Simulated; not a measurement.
**SnPHO3 (Cc): band gap by G0W0 on PBE**

How far does one-shot GW move the PBE gap of SnPHO3 (Cc)?

Program: an electronic-structure code. Level of theory: PBE, then G0W0 on it, plane waves, PAW. Results are calculated unless marked as measured.

## (1) The structure

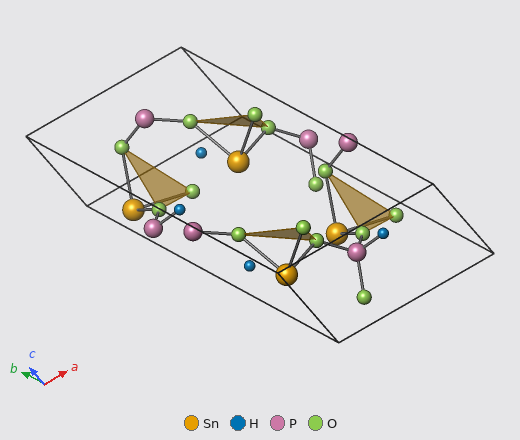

Start, viewed from a free direction; tin orange, hydrogen blue, phosphorus pink, oxygen green. This picture shows the conventional cell, with its axes. Bonds to atoms that aren't drawn are left out. Some periodic images of atoms are drawn too.

The start is a cell from the Crystallography Open Database.

## (2) Relaxing the structure

The structure is relaxed first.

This step: DFT, PBE, plane waves, PAW; PAW set soft_1.

File input.yaml:

```yaml
crystal:
  lattice:
    - [3.53785, -6.1734, 0.0]
    - [3.53785, 6.1734, 0.0]
    - [-2.4064519505, 0.0, 4.0161146174]
  atoms:
    - { symbol: Sn, position: [0.026838, 0.756082, 0.92827] }
    - { symbol: Sn, position: [0.756082, 0.026838, 0.42827] }
    - { symbol: H, position: [0.4331, 0.2763, 0.9096] }
    - { symbol: H, position: [0.2763, 0.4331, 0.4096] }
    - { symbol: P, position: [0.64276, 0.36444, 0.1078] }
    - { symbol: P, position: [0.36444, 0.64276, 0.6078] }
    - { symbol: O, position: [0.7543, 0.5957, 0.4172] }
    - { symbol: O, position: [0.5957, 0.7543, 0.9172] }
    - { symbol: O, position: [0.5821, 0.1453, 0.1731] }
    - { symbol: O, position: [0.1453, 0.5821, 0.6731] }
    - { symbol: O, position: [0.7951, 0.4087, 0.9209] }
    - { symbol: O, position: [0.4087, 0.7951, 0.4209] }
kpoints:
  mp_grid: { grid: [4, 4, 6] }
hamiltonian:
  xc: pbe
  pseudopotentials: { kind: paw, paw: { folder: soft_1 } }
scf:
  occupations: { method: fermi_dirac, width: 0.02 }
relax:
  f_tol: 0.02
  max_steps: 60
```

Command:

```sh
$ dft run input.yaml --threads 2 --pin off --max-ram 92160MiB --backend cuda --events-out ev --progress --plain --runs-dir out --devices 1 --max-vram 13GiB
```

Numbers of over 12 decimals in the logs are rounded to 6 here.

Log:

```text
GPUs: using 1 of 1 available (devices: 1).
Engine: dft, x86_64-unknown-linux-gnu
Pseudopotentials: kind: paw
Pseudopotential: Sn, paw, valence charge 14, recommended cutoff 420 eV (normal), soft_1/Sn.paw
Pseudopotential: H, paw, valence charge 1, recommended cutoff 420 eV (normal), soft_1/H.paw
Pseudopotential: P, paw, valence charge 5, recommended cutoff 420 eV (normal), soft_1/P.paw
Pseudopotential: O, paw, valence charge 6, recommended cutoff 420 eV (normal), soft_1/O.paw
Functional definition: PBE
  parameter kappa = 0.804
  parameter beta = 0.066725
  exchange = pbe_x(kappa = kappa, mu = beta*pi^2/3)
  correlation = pbe_c(beta = beta)
device memory: the entry about to start is reckoned to put 2.4 GiB on a device that reports 49.3 GiB free (of which the cap on the GPU budget leaves the run 13.0 GiB)
GPU FFT provider: cuFFT
GPU libraries: cuBLAS 13.8.2, cuFFT 12.4.0, cuSOLVER 12.3.4
Crystal: 12 atoms, lattice volume = 175.428 Å³
Basis set: ecut = 420 eV, 3423 PW (Γ), exchange–correlation on 96×96×64 points (8 copies of the dense FFT grid, shifted against one another)
Bands: 50, of which v1, the nominal top of the filled ones, is band 38 counted from 1 (37 counted from 0)
Symmetry: 2 space group operations
Space group: Cc (ITA 9), of the structure as read, at distance tolerance 5.6e-5 Å
k-points: 34 of 96 (time reversal used)
Non-local potential: Sn, projectors of the file, l = 0: 2, l = 1: 2, l = 2: 2, l = 3: 1
Non-local potential: H, projectors of the file, l = 0: 2, l = 1: 1
Non-local potential: P, projectors of the file, l = 0: 2, l = 1: 2, l = 2: 1
Non-local potential: O, projectors of the file, l = 0: 2, l = 1: 2, l = 2: 1
PAW form: soft (Blöchl's): semilocal exchange-correlation on the pseudo side does not see the compensation charge
PAW one-centre angular grid: Sn, 590 points (default); XC on 64 Gauss nodes
PAW one-centre angular grid: H, 110 points (default); XC on 64 Gauss nodes
PAW one-centre angular grid: P, 110 points (default); XC on 64 Gauss nodes
PAW one-centre angular grid: O, 110 points (default); XC on 64 Gauss nodes
Initial density: superposition of atomic densities (chi_scale 0.1, normalization cell, long waves kept (reshape's long-wave potential 0.30 eV rms))
Initial wavefunctions: pseudopotential atomic-orbital guess
GPU buffer pool allocated for 73728 grid points (all kernels)
GPU transforms: local potential and band sums: pruned to the plane-wave sphere, on 48×48×32
Functional: x = pbe(κ = 0.804, μ = 0.219515), c = pbe(β = 0.066725)
SCF iter   1: F=—  HF=-17001.786318 eV  |F-HF|=—  |Δ(HF+E_count)|=         —  Δρ=8.65e-2  dr2=1.07e1  ethr=3.10e-3  ⟨swp⟩=7.9  Hψ=8268  notcnv=0  defer=33
preconditioner: auto → Resta (q_TF=auto, 2.373 Å⁻¹)  ε∞=2.8  [insulator: Δε(μ)=3.991 eV  Ē_g=18.243 eV  σ=0.020 eV  W_gap=1.00  n_scr=42 (ndim 8)  ℏωp=24.4 eV  f_vac=0.061  D(μ)=0.00/eV (n_scr^D=0)  ε∞_Penn≈2.8]
SCF iter   2: F=—  HF=-16999.042653 eV  |F-HF|=—  |Δ(HF+E_count)|=    2.74e0  Δρ=3.99e-2  dr2=2.02e0  ethr=3.10e-3  ⟨swp⟩=3.0  Hψ=3694  notcnv=0  defer=193
SCF iter   3: F=—  HF=-16998.563275 eV  |F-HF|=—  |Δ(HF+E_count)|=   4.79e-1  Δρ=1.55e-2  dr2=3.91e-1  ethr=2.66e-3  ⟨swp⟩=3.0  Hψ=2653  notcnv=0  defer=193
SCF iter   4: F=—  HF=-16998.494792 eV  |F-HF|=—  |Δ(HF+E_count)|=   6.85e-2  Δρ=3.53e-3  dr2=1.75e-2  ethr=5.14e-4  ⟨swp⟩=2.4  Hψ=2895  notcnv=0  defer=202
SCF iter   5: F=—  HF=-16998.503682 eV  |F-HF|=—  |Δ(HF+E_count)|=   8.89e-3  Δρ=8.72e-4  dr2=1.54e-3  ethr=2.30e-5  ⟨swp⟩=3.0  Hψ=2612  notcnv=0  defer=202
SCF iter   6: F=—  HF=-16998.505908 eV  |F-HF|=—  |Δ(HF+E_count)|=   2.23e-3  Δρ=2.77e-4  dr2=1.26e-4  ethr=2.03e-6  ⟨swp⟩=2.1  Hψ=2516  notcnv=0  defer=202
SCF iter   7: F=—  HF=-16998.506082 eV  |F-HF|=—  |Δ(HF+E_count)|=   1.74e-4  Δρ=2.88e-4  dr2=1.19e-4  ethr=1.66e-7  ⟨swp⟩=2.6  Hψ=2902  notcnv=0  defer=202
SCF iter   8: F=-16998.506073 eV  HF=-16998.506068 eV  |F-HF|=4.13e-6  |Δ(HF+E_count)|=   1.38e-5  Δρ=4.27e-5  dr2=3.21e-6  ethr=1.32e-8  ⟨swp⟩=4.2  Hψ=7328  notcnv=0
SCF 1 converged in 8 iterations: F = -16998.506073 eV  dr2 = 3.21e-6
  greatest PAW one-centre occupation: 0.993 electrons in one spin orbital (limit 2), on the Sn atom at site 1 (counted from 0), in its partial waves of l = 2
relax step   1: F+E_penalty+E_count = -16998.50607255 eV  Δ(F+E_penalty+E_count) = +0.000e0 eV  max|allowed force component| = 3.978e0 eV/Å  Δτ_max = 0.0000 Å  (8 SCF iters, dr2 threshold 1.00e-5 eV, accepted)
[... from here on, the SCF cycles and remarks between the steps are left out ...]
relax step   2: F+E_penalty+E_count = -16999.31060578 eV  Δ(F+E_penalty+E_count) = -8.045e-1 eV  max|allowed force component| = 1.697e0 eV/Å  Δτ_max = 0.1275 Å  (5 SCF iters, dr2 threshold 1.00e-4 eV, accepted)
relax step   3: F+E_penalty+E_count = -16999.55397032 eV  Δ(F+E_penalty+E_count) = -2.434e-1 eV  max|allowed force component| = 3.243e-1 eV/Å  Δτ_max = 0.1579 Å  (7 SCF iters, dr2 threshold 1.00e-4 eV, accepted)
relax step   4: F+E_penalty+E_count = -16999.56224177 eV  Δ(F+E_penalty+E_count) = -8.271e-3 eV  max|allowed force component| = 1.323e-1 eV/Å  Δτ_max = 0.0464 Å  (6 SCF iters, dr2 threshold 6.57e-6 eV, accepted)
relax step   5: F+E_penalty+E_count = -16999.55825926 eV  Δ(F+E_penalty+E_count) = +3.983e-3 eV  max|allowed force component| = 2.365e-1 eV/Å  Δτ_max = 0.0342 Å  (7 SCF iters, dr2 threshold 1.09e-6 eV, rejected (line search))
relax step   6: F+E_penalty+E_count = -16999.56789200 eV  Δ(F+E_penalty+E_count) = -5.650e-3 eV  max|allowed force component| = 4.833e-2 eV/Å  Δτ_max = 0.0167 Å  (7 SCF iters, accepted)
relax step   7: F+E_penalty+E_count = -16999.56879202 eV  Δ(F+E_penalty+E_count) = -9.000e-4 eV  max|allowed force component| = 3.830e-2 eV/Å  Δτ_max = 0.0278 Å  (7 SCF iters, accepted)
relax step   8: F+E_penalty+E_count = -16999.56907566 eV  Δ(F+E_penalty+E_count) = -2.836e-4 eV  max|allowed force component| = 1.520e-2 eV/Å  Δτ_max = 0.0074 Å  (6 SCF iters, accepted)
SCF converged after 6 iterations
Free energy (F): -16999.569076 eV
Harris-Foulkes:  -16999.569076 eV  (|F-HF|=5.62e-9)
Internal energy: -16999.569076 eV  (E = F + TS)
E sigma→0 (E₀):  -16999.569076 eV
Fermi energy:    6.336077 eV
--- Per-component energies (eV) ---
  E_band       = -466.142744
  E_kinetic    = 1532.882801
  E_local      = -6093.803574  (includes V_loc(G=0)·N_el)
  E_nonlocal   = 665.670353
  E_hartree    = 2604.366482
  E_xc         = -848.725405
  E_vxc        = -857.806153  (∫ρ·V_xc dr)
  E_paw        = -10831.569642  (= ΣΔE_a)
  E_vpaw       = -921.818927  (= ΣTr[D̂ρ^β])
  E_aug_tail   = 0.003085  (compensation charges beyond the density's cutoff)
  E_ewald      = -4028.393175
  E_smearing   = -0.000000  (= −TS)
  E_closure    = -0.000000  (closes the sum)
  Σ components = -16999.569076   (vs F -16999.569076, Δ=0.00e0)
--- Forces (eV/Å), atoms counted from 1 ---
  atom   1  Sn    -0.00121050     0.01318834     0.00219091
  atom   2  Sn    -0.00121050    -0.01318834     0.00219091
  atom   3  H     -0.00038547    -0.00210375     0.00106247
  atom   4  H     -0.00038547     0.00210375     0.00106247
  atom   5  P      0.00860296    -0.01103599    -0.01520191
  atom   6  P      0.00860296     0.01103599    -0.01520191
  atom   7  O      0.00165550    -0.00856893     0.01290587
  atom   8  O      0.00165550     0.00856893     0.01290587
  atom   9  O     -0.00263792     0.00225641    -0.00566293
  atom  10  O     -0.00263792    -0.00225641    -0.00566293
  atom  11  O     -0.00599272     0.00788436     0.00467378
  atom  12  O     -0.00599272    -0.00788436     0.00467378
  max |Σ_I F_I| component: 6.37e-5 eV/Å
--- Relaxed structure (8 steps of the walk, 7 accepted, 0 SCFs on fresh bases) ---
  F+E_penalty+E_count = -16999.56907566 eV   max|allowed force component| = 1.520e-2 eV/Å
  atoms:
    - { symbol: Sn, position: [0.034635, 0.757617, 0.941312] }
    - { symbol: Sn, position: [0.757617, 0.034635, 0.441312] }
    - { symbol: H, position: [0.412536, 0.301961, 0.896928] }
    - { symbol: H, position: [0.301961, 0.412536, 0.396928] }
    - { symbol: P, position: [0.638618, 0.365696, 0.108934] }
    - { symbol: P, position: [0.365696, 0.638618, 0.608934] }
    - { symbol: O, position: [0.762688, 0.607040, 0.419058] }
    - { symbol: O, position: [0.607040, 0.762688, 0.919058] }
    - { symbol: O, position: [0.565635, 0.143161, 0.173991] }
    - { symbol: O, position: [0.143161, 0.565635, 0.673991] }
    - { symbol: O, position: [0.792271, 0.398863, 0.916647] }
    - { symbol: O, position: [0.398863, 0.792271, 0.416647] }
```

The job ended after 36 s (1 × NVIDIA H100 80GB HBM3 (shared by 6 runs) with 2 threads of AMD EPYC 7R13 (Zen 3), shared host; peak memory 0.98 GiB).

The steps of the relaxation:

```
step  energy less that of the first step (eV)  largest force component (eV/Å)
   1                                   0.0000                          3.9783
   2                                  -0.8045                          1.6973
   3                                  -1.0479                          0.3243
   4                                  -1.0562                          0.1323
   5                                  -1.0522                          0.2365
   6                                  -1.0618                          0.0483
   7                                  -1.0627                          0.0383
   8                                  -1.0630                          0.0152
```

Relaxation step 5 was tried and not accepted.

The run keeps the 2 symmetry operations that it works with, so distortions that break them were not tested.

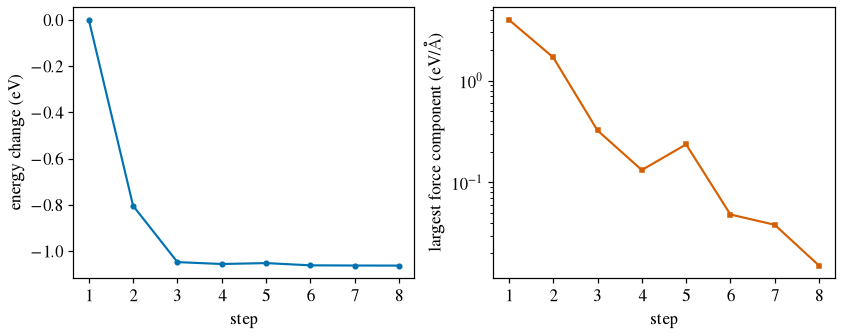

Energy and largest force along the relaxation.

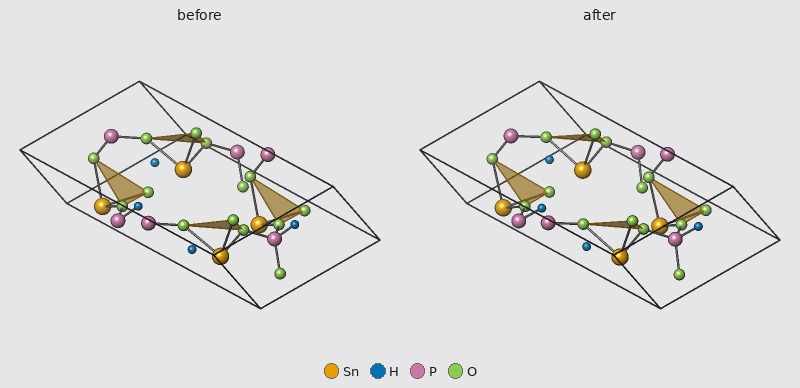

Before and after, at one scale. Bonds to atoms that aren't drawn are left out.

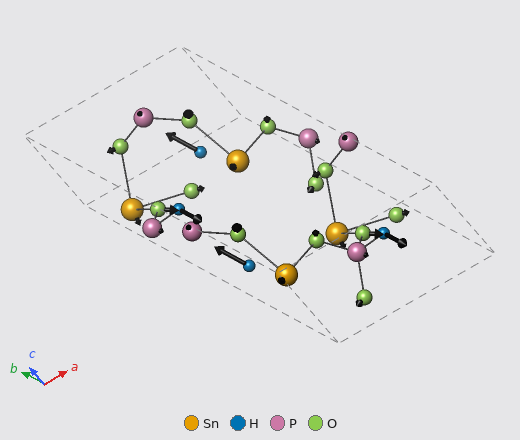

Displacements in the relaxation, exaggerated; the longest in the cell stands for 0.29 Å. Bonds to atoms that aren't drawn are left out. Some periodic images of atoms are drawn too.

The atoms that moved most (Å):

```
atom      dx      dy      dz  length
  H3   0.049   0.285  -0.051   0.294
  H4   0.049  -0.285  -0.051   0.294
 O10  -0.068  -0.088   0.004   0.112
  O9  -0.068   0.088   0.004   0.112
  O8   0.065  -0.018   0.007   0.068
  O7   0.065   0.018   0.007   0.068
 Sn2   0.002   0.039   0.052   0.065
 Sn1   0.002  -0.039   0.052   0.065
```

Final coordinates:

```cif
data_structure
_symmetry_space_group_name_H-M 'P 1'
_symmetry_Int_Tables_number 1
_cell_length_a 7.1153
_cell_length_b 7.1153
_cell_length_c 4.6819
_cell_angle_alpha 104.807
_cell_angle_beta 104.807
_cell_angle_gamma 120.368
_cell_volume 175.43
loop_
_atom_site_label
_atom_site_type_symbol
_atom_site_fract_x
_atom_site_fract_y
_atom_site_fract_z
_atom_site_occupancy
Sn1 Sn 0.03463 0.75762 0.94131 1
Sn2 Sn 0.75762 0.03463 0.44131 1
H3 H 0.41254 0.30196 0.89693 1
H4 H 0.30196 0.41254 0.39693 1
P5 P 0.63862 0.36570 0.10893 1
P6 P 0.36570 0.63862 0.60893 1
O7 O 0.76269 0.60704 0.41906 1
O8 O 0.60704 0.76269 0.91906 1
O9 O 0.56563 0.14316 0.17399 1
O10 O 0.14316 0.56563 0.67399 1
O11 O 0.79227 0.39886 0.91665 1
O12 O 0.39886 0.79227 0.41665 1
```

## (3) The PBE band structure

Levels along a band path and on the mesh show where this functional puts the band edges.

File input.yaml:

```yaml
crystal:
  lattice:
    - [3.53785, -6.1734, 0.0]
    - [3.53785, 6.1734, 0.0]
    - [-2.4064519505, 0.0, 4.0161146174]
  atoms:
    - { symbol: Sn, position: [0.0346348397, 0.7576168482, 0.9413116492] }
    - { symbol: Sn, position: [0.7576168482, 0.0346348397, 0.4413116492] }
    - { symbol: H, position: [0.4125363365, 0.3019608886, 0.896928282] }
    - { symbol: H, position: [0.3019608886, 0.4125363365, 0.396928282] }
    - { symbol: P, position: [0.6386177545, 0.3656956079, 0.108934328] }
    - { symbol: P, position: [0.3656956079, 0.6386177545, 0.608934328] }
    - { symbol: O, position: [0.762687513, 0.6070401173, 0.4190579079] }
    - { symbol: O, position: [0.6070401173, 0.762687513, 0.9190579079] }
    - { symbol: O, position: [0.5656347291, 0.1431609431, 0.173991049] }
    - { symbol: O, position: [0.1431609431, 0.5656347291, 0.673991049] }
    - { symbol: O, position: [0.7922713772, 0.3988630448, 0.916646784] }
    - { symbol: O, position: [0.3988630448, 0.7922713772, 0.416646784] }
kpoints:
  mp_grid: { grid: [4, 4, 6] }
  band_path:
    path:
      - [[0.0, 0.0, 0.0], [0.0, 0.0, -0.5], [-0.48091929, 0.48091929, -0.5]]
      - [[0.48091929, 0.51908071, -0.5], [0.5, 0.5, -0.5], [0.0, 0.0, 0.0], [-0.5, 0.5, 0.0]]
      - [[0.0, 0.5, -0.5], [0.0, 0.0, 0.0], [0.0, 0.5, 0.0]]
    npoints: 10
hamiltonian:
  xc: pbe
  pseudopotentials: { kind: paw, paw: { folder: soft_1 } }
scf:
  occupations: { method: fermi_dirac, width: 0.02 }
  n_extra_bands: 8
output:
  eigenvalues: true
  forces: true
  stress: true
  write_density: true
  write_potential: true
  elf: true
  volumetric_format: npy
```

Log:

```text
[...]
GPUs: using 1 of 1 available (devices: 1).
[...]
GPU FFT provider: cuFFT
GPU libraries: cuBLAS 13.8.2, cuFFT 12.4.0, cuSOLVER 12.3.4
Crystal: 12 atoms, lattice volume = 175.428 Å³
Basis set: ecut = 420 eV, 3423 PW (Γ), exchange–correlation on 96×96×64 points (8 copies of the dense FFT grid, shifted against one another)
Bands: 46, of which v1, the nominal top of the filled ones, is band 38 counted from 1 (37 counted from 0)
Symmetry: 2 space group operations
[...]
k-points: 34 of 96 (time reversal used)
[...]
GPU buffer pool allocated for 73728 grid points (all kernels)
[...]
SCF iter   1: F=—  HF=-17002.344532 eV  |F-HF|=—  |Δ(HF+E_count)|=         —  Δρ=7.81e-2  dr2=9.57e0  ethr=3.10e-3  ⟨swp⟩=8.8  Hψ=7525  notcnv=0
[...]
SCF iter  11: F=-16999.569076 eV  HF=-16999.569076 eV  |F-HF|=3.92e-9  |Δ(HF+E_count)|=   6.74e-9  Δρ=2.71e-6  dr2=1.23e-8  ethr=1.32e-10  ⟨swp⟩=12.1  Hψ=13838  notcnv=0
SCF 1 converged in 11 iterations: F = -16999.569076 eV  dr2 = 1.23e-8
[...]
NSCF: frozen V_eff on 73 k-points
SCF converged after 11 iterations
Free energy (F): -16999.569076 eV
[...]
Internal energy: -16999.569076 eV  (E = F + TS)
E sigma→0 (E₀):  -16999.569076 eV
Fermi energy:    6.336082 eV
[...]
--- Forces (eV/Å), atoms counted from 1 ---
  atom   1  Sn    -0.00125371     0.01325929     0.00222306
  atom   2  Sn    -0.00125371    -0.01325929     0.00222306
  atom   3  H     -0.00037921    -0.00208244     0.00106136
  atom   4  H     -0.00037921     0.00208244     0.00106136
  atom   5  P      0.00861541    -0.01106847    -0.01523184
  atom   6  P      0.00861541     0.01106847    -0.01523184
  atom   7  O      0.00168562    -0.00852333     0.01295042
  atom   8  O      0.00168562     0.00852333     0.01295042
  atom   9  O     -0.00266932     0.00223926    -0.00565680
  atom  10  O     -0.00266932    -0.00223926    -0.00565680
  atom  11  O     -0.00600809     0.00792195     0.00467960
  atom  12  O     -0.00600809    -0.00792195     0.00467960
  max |Σ_I F_I| component: 5.16e-5 eV/Å
--- Stress (GPa, compression-positive) ---
        2.133662       0.000000      -0.506794
        0.000000       1.353939       0.000000
       -0.506795       0.000000       1.995107
  P = ⅓ Tr σ = 1.8276 GPa (18.276 kbar)
--- Band table (eV; the first three rows and the last of 34) ---
  k-point 0: bands = [... 34 lower, 2.7981, 2.8928, 3.7138, 4.5507, 8.3247, 9.5651, 9.6374, 9.8447, ... 4 higher]
  k-point 1: bands = [... 34 lower, 2.7536, 3.0101, 3.6243, 4.4017, 8.3630, 9.3163, 9.5383, 10.1718, ... 4 higher]
  k-point 2: bands = [... 34 lower, 2.8663, 3.2672, 3.4803, 4.1099, 8.2209, 8.6018, 9.7659, 10.1503, ... 4 higher]
  k-point 33: bands = [... 34 lower, 3.1685, 3.1685, 3.7710, 3.7710, 8.2018, 8.2018, 9.5548, 9.5548, ... 4 higher]
```

Run time: 11 s. Hardware: 1 × NVIDIA H100 80GB HBM3 (shared by 6 runs) with 2 threads; peak memory 1.1 GiB.

In the SCF lines HF is the Harris–Foulkes energy and dr2 the Hartree energy of the density residual, in eV; the loop may stop once dr2 is under the threshold and the program's other checks hold. Hψ counts applications of the Hamiltonian.

This step gave:

```
pressure             : 1.828 GPa
filled bands         : 38
gap                  : 3.573 eV
valence top at       : k = (0.100, 0.100, -0.100)
conduction bottom at : k = (0.000, 0.000, -0.450)
least direct gap     : 3.774 eV
```

Over mesh and path the gap is 3.573 eV, from k = (0.100, 0.100, -0.100) to k = (0.000, 0.000, -0.450). The least direct gap found is 3.774 eV, at k = Γ. On the 4×4×6 mesh alone the same run gives 3.596 eV, so that mesh misses an edge of PBE: 3.596 − 3.573 = +0.023 eV.

The electronic bands at the labelled points (eV, zero at the top of the highest nominally filled band):

```
     point  band 35  band 36  band 37  band 38  band 39  band 40  band 41  band 42
         Γ    -1.75    -1.66    -0.84     0.00     3.77     5.01     5.08     5.29
         A    -1.39    -1.39    -0.83    -0.83     3.59     3.59     5.51     5.51
        I2    -1.38    -1.38    -0.78    -0.78     3.65     3.65     5.00     5.00
 jump to I    -1.38    -1.38    -0.78    -0.78     3.65     3.65     5.00     5.00
        M2    -1.38    -1.38    -0.78    -0.78     3.65     3.65     5.00     5.00
         Γ    -1.75    -1.66    -0.84     0.00     3.77     5.01     5.08     5.29
         Y    -1.70    -1.68    -0.72    -0.72     4.14     4.48     5.00     5.18
jump to L2    -1.58    -1.35    -0.93    -0.35     3.73     4.28     5.13     5.35
         Γ    -1.75    -1.66    -0.84     0.00     3.77     5.01     5.08     5.29
        V2    -1.80    -1.64    -0.89    -0.25     4.32     4.56     4.96     5.55
```

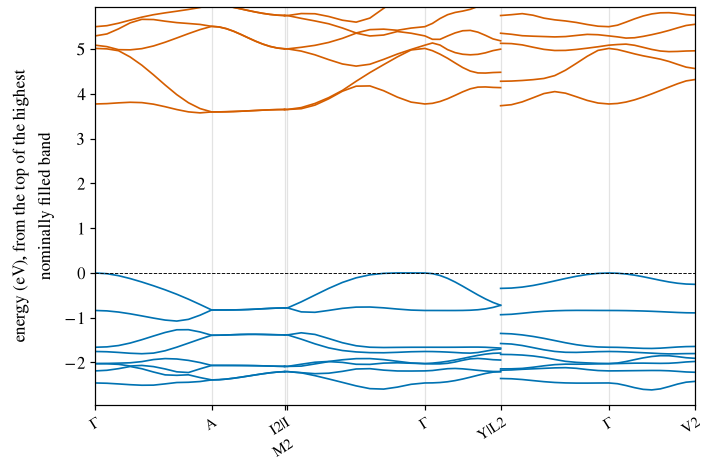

Electronic bands along the path; lines of filled and empty bands in two colours.

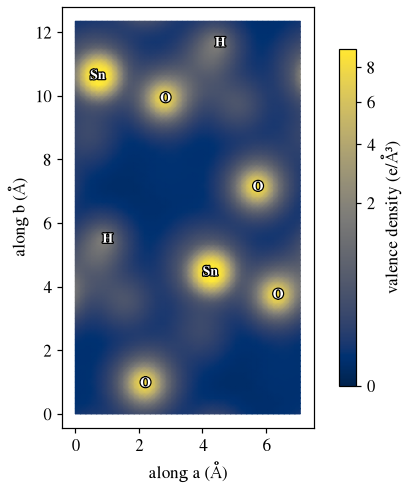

Valence density in the ab plane of the conventional cell at fractional z = 0.059, with atoms of Sn and H and O within 0.2 Å of it. It is the smooth field of the valence electrons, not physical close to the nuclei. The colour scale is stretched toward low values.

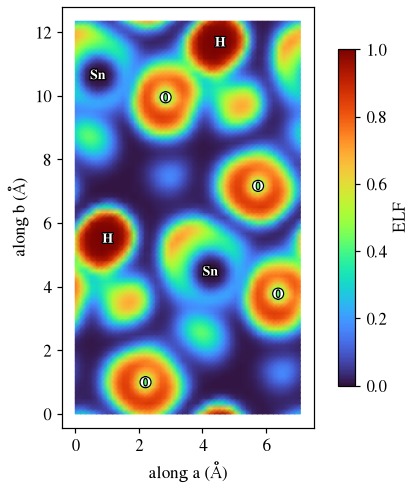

ELF in the ab plane of the conventional cell at fractional z = 0.059, with atoms of Sn and H and O within 0.2 Å of it. It is the smooth field of the valence electrons, not physical close to the nuclei.

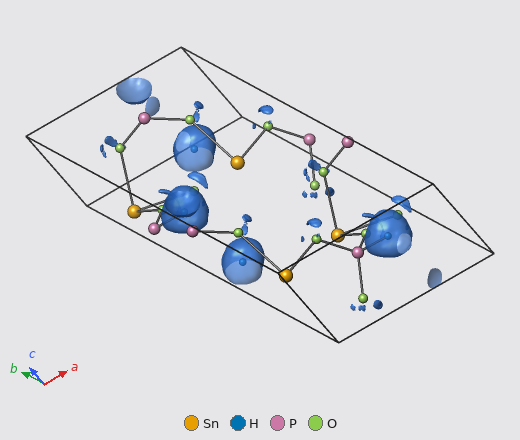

Surface of ELF = 0.85. Bonds to atoms that aren't drawn are left out.

(Part 1 of 3 ends here.)

[Paths, hosts, dates, memory and timing lines, banners, echoed tables and standing remarks are left out of the program output.]

[Logs are printed without paths, hosts, clocks, repeated set-up lines and the standing remarks that a program may print on its own settings, such as how far it seeks lower states.]

[Runs of the session that timed out or met a known fault of the program may be left out.]

[Cells called generated may have been cut or substituted from an entry of the Crystallography Open Database or the Materials Project.]

[Hosts, paths, dates, database ids (printed as entryN), source tags and the programs' standing remarks are cut or masked in the printed files.]

[Where an RPA ε∞ is given, it is that of the G0W0 mesh and is not shown converged in it. Names of k-points follow the symmetry that the program found, which can be lower than the space group named. Band edges on a path are those of the sampled points; other points can move an edge, and change direct to indirect where valleys lie close.]

[Hybrid gaps are those of their k-mesh and are not shown converged in it.]
